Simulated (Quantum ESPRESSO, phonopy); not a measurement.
# SiC: B_T against temperature, fitted and tested on a withheld row

System: SiC, 2 Si and 2 C in the cell, space group P6_3mc. Cell as run: a = 3.056, b = 3.056, c = 5.015 Å, angles 90.0, 90.0, 120.0°, 4 atoms. From the study “SiC (P6_3mc): a volume series of phonon spectra”.

Method: DFT LDA, scalar-relativistic, plane waves, GBRV ultrasoft pseudopotentials (Quantum ESPRESSO 7.5). Settings shared by all rows: cutoff 45 Ry. The q-mesh is coarse, and the expansion can converge slowly with it.

Phonopy-qha, vinet fit of F(V) at each temperature; no electronic free energy.

Computed values, one withheld:

```
temperature (K)  B_T (GPa)
            100     225.28
            150     225.16
            200     224.92
            250     224.56
            300     224.09
            350          ?
            400     222.97
            450     222.35
            500     221.71
            550     221.04
            600     220.36
            650     219.66
            700     218.96
            750     218.25
            800     217.54
            850     216.81
            900     216.09
            950     215.36
           1000     214.62
           1050     213.89
           1100     213.14
           1150     212.40
           1200     211.65
           1250     210.90
```

Q: Choose a law, fit it, and give the withheld B_T (temperature = 350 K).

**Law.** Once most modes are excited, both the growth of the volume and the vibrations' own part of the curvature go almost in proportion to T, so B_T is close to a straight line. Only rows from 300 K up are used. In symbols, B_T = c0 + c1 τ, τ = T/100 K, with B_T in GPa.

**Fit.** Least squares on 19 rows: the means are 7.97368 for τ and 217.463 for the value; the sums about the means are Sxx = 147.237 and Sxy = -207.879. So c1 = Sxy/Sxx = -1.4119 and c0 = 217.463 − c1 × 7.97368 = 228.72.

```
temperature (K)     τ  computed      fit  computed − fit
            300     3    224.09  224.484          -0.394
            400     4    222.97  223.072          -0.102
            450   4.5    222.35  222.366          -0.016
            500     5    221.71  221.661           0.049
            550   5.5    221.04  220.955           0.085
            600     6    220.36  220.249           0.111
            650   6.5    219.66  219.543           0.117
            700     7    218.96  218.837           0.123
            750   7.5    218.25  218.131           0.119
            800     8    217.54  217.425           0.115
            850   8.5    216.81  216.719           0.091
            900     9    216.09  216.013           0.077
            950   9.5    215.36  215.307           0.053
           1000    10    214.62  214.601           0.019
           1050  10.5    213.89  213.895          -0.005
           1100    11    213.14  213.189          -0.049
           1150  11.5    212.40  212.483          -0.083
           1200    12    211.65  211.777          -0.127
           1250  12.5    210.90  211.071          -0.171
```

The modulus falls by 1.41 GPa for each 100 K, 0.63 % of its value at 300 K.

**Prediction.** At temperature = 350 K, τ = 3.5, so the law predicts 223.778 GPa. The computed value is 223.56 GPa, 0.218 below the prediction (0.1 % of it). The row lies between fitted rows, so this is an interpolation. The miss is 1.7 times the rms residual of the fit, 0.129.

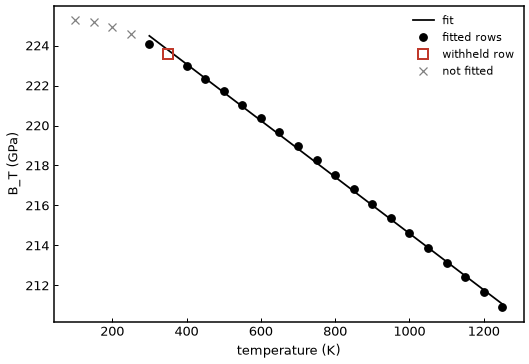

The rows, the fitted law and the withheld row.

Measured cost of this study's runs, whether or not they are used above (LDA, SiC, cutoff 45 Ry), on shared hosts:

| program | run | atoms | k-mesh | supercell | hardware | runs | wall time |
| --- | --- | --- | --- | --- | --- | --- | --- |
| Quantum ESPRESSO's pw.x | SCF | 4 | 6×6×4 | – | 8 MPI ranks of Arm Neoverse V2 | 1 | 1.6 s |
| Quantum ESPRESSO's pw.x | cell relaxation | 4 | 12×12×6 | – | 8 MPI ranks of Arm Neoverse V2 | 7 | 9.8 to 14 s each |
| Quantum ESPRESSO's pw.x | SCF | 4 | 12×12×6 | – | 8 MPI ranks of Arm Neoverse V2 | 7 | 3.7 to 4.1 s each |
| Quantum ESPRESSO's ph.x | phonons by linear response | 4 | 12×12×6 | – | 8 MPI ranks of Arm Neoverse V2 | 7 | 78 to 83 s each |
| Quantum ESPRESSO's pw.x | SCF | 32 in the unit cell | 4×4×2 | 2×2×2 | 2 MPI ranks of Arm Neoverse V2 | 8 | 6.9 to 8.8 min each |

Each time is that of one step. Some steps read the files of earlier runs, which need not all be listed here.

[Logs are printed without paths, hosts, clocks, repeated set-up lines and the standing remarks that a program may print on its own settings, such as how far it seeks lower states.]

[Hosts, paths, dates, database ids (printed as entryN), source tags and the programs' standing remarks are cut or masked in the printed files.]

[A step with changed settings may run another functional than the one named; its input shows which.]

[Pressures of single members of a volume series are the stress at the run's cutoff; with an incomplete basis they can lie off −dE/dV of the same runs, and they are not shown converged.]
